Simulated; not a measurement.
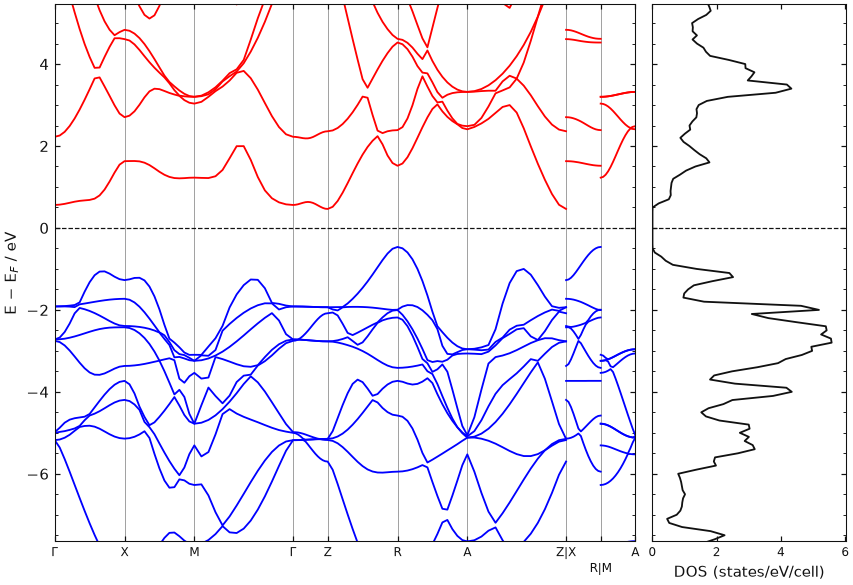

Band structure and density of states. Energies are counted from the Fermi level.

Question: Which of these calculations gave it?
A. NbPdSe3, space group P4mm, 5 atoms in the cell; PBE
B. ZrTi2O6, space group P-3m1 (No. 164), 9 atoms in the cell; PBE
C. VMo3S8, space group R-3m (No. 166), 12 atoms in the cell; PBE, no spin polarisation
D. SnGeO3, space group P4/mmm, 5 atoms in the cell; PBE

Answer: D. The bands leave a gap. The gap along this path is 0.93 eV and indirect, from the valence-band top at R to the conduction-band bottom at Z; the smallest direct gap is 1.86 eV, between Γ and X. The top valence level at R is a single band, not degenerate (spin aside). The top valence band spans 2.7 eV and the lowest conduction band 2.6 eV. A primitive tetragonal lattice: the path Γ–X–M–Γ–Z–R–A–Z|X–R|M–A runs through the special points of its Brillouin zone.

DFT PBE, scalar-relativistic, plane waves, PAW, no spin polarisation, 8×8×4 k mesh, 420 eV cutoff.

The structure is an invented one, so it need not be a known or stable phase.

Time and hardware: 4 timed runs behind this (PBE single point; inputs of 5 to 12 atoms) needed 91 s to 6.4 min of wall time each, on 1 to 4 threads of AMD EPYC (Zen 3) or Intel Xeon at 2.5 GHz (Skylake/Cascade Lake). The hosts were shared with other jobs. The program was a development build.
